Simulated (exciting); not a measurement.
## CaO (Lime): the Ca L₂,₃ edge from the Bethe–Salpeter equation

Wanted: the near-edge spectrum and the bound core excitons at the Ca L₂,₃ edge of CaO (Lime).

Main program and level: exciting sodium; X-ray absorption, core-level Bethe-Salpeter equation, exchange and statically screened direct term, Tamm-Dancoff, all-electron LAPW+lo LDA, spinor conduction states.

## 1. Starting point

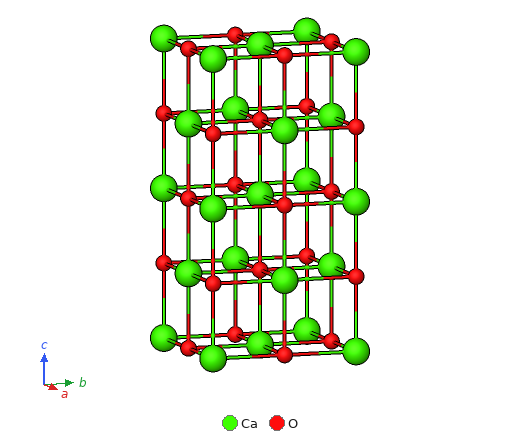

The cell as given, slightly off an axis (calcium green, oxygen red). 1×1×2 cells are drawn. This picture shows the conventional cell, with its axes. Some periodic images of atoms are drawn too.

As a file:

```
Ca O
1.0
     0.00000    2.40650    2.40650
     2.40650    0.00000    2.40650
     2.40650    2.40650    0.00000
Ca O
1 1
Direct
  0.00000 0.00000 0.00000
  0.50000 0.50000 0.50000
```

Differences between curves are given as r.m.s. difference over r.m.s. height.

## 2. Ground state

The species files are the program's own, with muffin-tin radii set in the input.

Contents of input.xml:

```
<input>
  <title>CaO</title>
  <structure speciespath="." autormt="false" epslat="1.0e-5">
    <crystal>
      <basevect>0.0000000000 4.5476259181 4.5476259181</basevect>
      <basevect>4.5476259181 0.0000000000 4.5476259181</basevect>
      <basevect>4.5476259181 4.5476259181 0.0000000000</basevect>
    </crystal>
    <species speciesfile="Ca.xml" rmt="2.464">
      <atom coord="0.0000000000 0.0000000000 0.0000000000"/>
    </species>
    <species speciesfile="O.xml" rmt="1.947">
      <atom coord="0.5000000000 0.5000000000 0.5000000000"/>
    </species>
  </structure>
  <groundstate do="fromscratch" xctype="LDA_PW" ngridk="4 4 4" rgkmax="7" gmaxvr="14" nempty="8" swidth="0.001" maxscl="100" epsengy="1e-5">
    <spin spinorb="true"/>
  </groundstate>
</input>
```

The run is started by

```console
> OMP_NUM_THREADS=1 mpirun -n 8 exciting
```

Log:

```text
EXCITING SODIUM started
********************************************************************************
* Ground-state run starting from atomic densities                              *
********************************************************************************
+ Starting initialization                                                      +
 Lattice vectors (cartesian) :
      0.0000000000      4.5476259181      4.5476259181
      4.5476259181      0.0000000000      4.5476259181
      4.5476259181      4.5476259181      0.0000000000
 Reciprocal lattice vectors (cartesian) :
     -0.6908203775      0.6908203775      0.6908203775
      0.6908203775     -0.6908203775      0.6908203775
      0.6908203775      0.6908203775     -0.6908203775
 Unit cell volume                           :     188.0980072601
 Brillouin zone volume                      :       1.3187285557
 Species :    1 (Ca)
     parameters loaded from                 :    Ca.xml
     name                                   :    calcium
     nuclear charge                         :     -20.00000000
     electronic charge                      :      20.00000000
     atomic mass                            :   73057.72470000
     muffin-tin radius                      :       2.46400000
     # of radial points in muffin-tin       :     350
     atomic positions (lattice) :
       1 :   0.00000000  0.00000000  0.00000000
 Species :    2 (O)
     parameters loaded from                 :    O.xml
     name                                   :    oxygen
     nuclear charge                         :      -8.00000000
     electronic charge                      :       8.00000000
     atomic mass                            :   29165.12203000
     muffin-tin radius                      :       1.94700000
     # of radial points in muffin-tin       :     250
     atomic positions (lattice) :
       1 :   0.50000000  0.50000000  0.50000000
 Total number of atoms per unit cell        :       2
 Spin treatment                             :    spin-polarised
 Spin-orbit coupling is included
 Global magnetic field (cartesian) :        0.00000000   0.00000000   0.00000000
 non-collinear magnetisation
 Number of Bravais lattice symmetries       :      48
 Number of crystal symmetries               :      48
 k-point grid                               :       4    4    4
 Total number of k-points                   :       8
 k-point set is reduced with crystal symmetries
 R^MT_min * |G+k|_max (rgkmax)              :       7.00000000
 Species with R^MT_min                      :       2 (O)
 Maximum |G+k| for APW functions            :       3.59527478
 Maximum |G| for potential and density      :      14.00000000
 G-vector grid sizes                        :      30    30    30
 Total number of G-vectors                  :    8657
 Maximum angular momentum used for
     APW functions                          :       8
     computing H and O matrix elements      :       8
     potential and density                  :       8
     inner part of muffin-tin               :       2
 Total nuclear charge                       :     -28.00000000
 Total electronic charge                    :      28.00000000
 Total core charge                          :      12.00000000
 Total valence charge                       :      16.00000000
 Number of empty states                     :       8
 Total number of valence states             :      34
 Maximum Hamiltonian size                   :     181
 Maximum number of plane-waves              :     169
 Total number of local-orbitals             :      12
 Exchange-correlation type                  :       3
     Perdew-Wang, Phys. Rev. B 45, 13244 (1992)
 Smearing scheme                            :    Gaussian
 Smearing width                             :       0.00100000
 Using multisecant Broyden potential mixing
+ Ending initialization                                                        +
********************************************************************************
* Groundstate module started                                                   *
********************************************************************************
 Output level for this task is set to normal
+ Self-consistent loop started                                                 +
 Density and potential initialised from atomic data
+ SCF iteration number :    1                                                  +
 Total energy                               :      -755.70853214
 _______________________________________________________________
 Fermi energy                               :         0.00936434
 Kinetic energy                             :       757.61333571
 Coulomb energy                             :     -1470.35308264
 Exchange energy                            :       -40.78186723
 Correlation energy                         :        -2.18691798
 No external B-field energy in total energy
 DOS at Fermi energy (states/Ha/cell)       :         0.00000000
 Electron charges :
     core                                   :        12.00000000
     core leakage                           :         0.00000001
     valence                                :        16.00000000
     interstitial                           :         1.30614202
     charge in muffin-tin spheres :
                  atom     1    Ca          :        18.16582255
                  atom     2     O          :         8.52803543
     total charge in muffin-tins            :        26.69385798
     total charge                           :        28.00000000
 Moments :
     interstitial                 :    -0.00000000    -0.00000000     0.00000000
     moment in muffin-tin spheres :
         atom     1    Ca         :    -0.00000000    -0.00000000    -0.00000000
         atom     2     O         :    -0.00000000    -0.00000000     0.00000000
     total moment in muffin-tins  :    -0.00000000    -0.00000000    -0.00000000
     total moment                 :    -0.00000000    -0.00000000     0.00000000
 Estimated fundamental gap                  :         0.23374215
        valence-band maximum at    1      0.0000  0.0000  0.0000
     conduction-band minimum at    7      0.5000  0.5000  0.0000
[... further iterations ...]
| Convergence targets achieved. Performing final SCF iteration                 +
 Total energy                               :      -753.74372352
 _______________________________________________________________
 Fermi energy                               :         0.11791164
 Kinetic energy                             :       758.08020715
 Coulomb energy                             :     -1469.15225894
 Exchange energy                            :       -40.49736802
 Correlation energy                         :        -2.17430371
 No external B-field energy in total energy
 DOS at Fermi energy (states/Ha/cell)       :         0.00000000
 Electron charges :
     core                                   :        12.00000000
     core leakage                           :         0.00000001
     valence                                :        16.00000000
     interstitial                           :         1.61302744
     charge in muffin-tin spheres :
                  atom     1    Ca          :        18.38372246
                  atom     2     O          :         8.00325010
     total charge in muffin-tins            :        26.38697256
     total charge                           :        28.00000000
 Moments :
     interstitial                 :     0.00000000     0.00000000    -0.00000000
     moment in muffin-tin spheres :
         atom     1    Ca         :    -0.00000000     0.00000000    -0.00000000
         atom     2     O         :    -0.00000000     0.00000000     0.00000000
     total moment in muffin-tins  :    -0.00000000     0.00000000    -0.00000000
     total moment                 :    -0.00000000     0.00000000    -0.00000000
 Estimated fundamental gap                  :         0.12782205
        valence-band maximum at    1      0.0000  0.0000  0.0000
     conduction-band minimum at    7      0.5000  0.5000  0.0000
+ Self-consistent loop stopped                                                 +
 STATE.OUT is written
********************************************************************************
* Groundstate module stopped                                                   *
********************************************************************************
 Total time spent (seconds)                 :        22.53
- CAUTION! Warnings have been written in file WARNING.OUT !                    -
| EXCITING SODIUM stopped                                                      =
```

It took 24 s on 8 MPI ranks of Arm Neoverse V2, shared host.

The warnings file holds hints only, no warning.

The mesh shows a gap of 3.48 eV. Core levels (Dirac, from the valence top):

| atom | level | energy (eV) |
| --- | --- | --- |
| Ca | 1s1/2 | -3927.5 |
| Ca | 2s1/2 | -402.9 |
| Ca | 2p1/2 | -326.9 |
| Ca | 2p3/2 | -323.2 |
| O | 1s1/2 | -499.4 |

## 3. A richer basis for the empty states

Each species file gets more local orbitals, built from u and its energy derivative at 0.15 Ha and u at 0.9 Ha.

input.xml is that of step 2.

Contents of SPECIES.xml, added lines:

```
<lo l="L">  <!-- L = 0, 1, 2 -->
  <wf matchingOrder="0" trialEnergy="0.1500" searchE="false"/>
  <wf matchingOrder="1" trialEnergy="0.1500" searchE="false"/>
  <wf matchingOrder="0" trialEnergy="0.9000" searchE="false"/>
</lo>
```

The run is started by

```console
> OMP_NUM_THREADS=1 mpirun -n 8 exciting
```

Log:

```text
EXCITING SODIUM started
********************************************************************************
* Ground-state run starting from atomic densities                              *
********************************************************************************
+ Starting initialization                                                      +
[... lattice and species ...]
 Spin treatment                             :    spin-polarised
 Spin-orbit coupling is included
[...]
+ Self-consistent loop stopped                                                 +
 STATE.OUT is written
********************************************************************************
* Groundstate module stopped                                                   *
********************************************************************************
 Total time spent (seconds)                 :        23.71
- CAUTION! Warnings have been written in file WARNING.OUT !                    -
| EXCITING SODIUM stopped                                                      =
[key lines of the parts left out:]
Total energy                               :      -753.74485745
Fermi energy                               :         0.11874360
```

The job ended after 26 s (8 MPI ranks).

Against the first ground state the total energy moves by -15 meV an atom and the gap by -0.01 eV.

(Continued in part 2 of 3.)

[Banner, clock and machine lines of the logs are left out without a mark of their own.]

[Logs are printed without paths, hosts, clocks, repeated set-up lines and the standing remarks that a program may print on its own settings, such as how far it seeks lower states.]

[Hosts, paths, dates, database ids (printed as entryN), source tags and the programs' standing remarks are cut or masked in the printed files.]
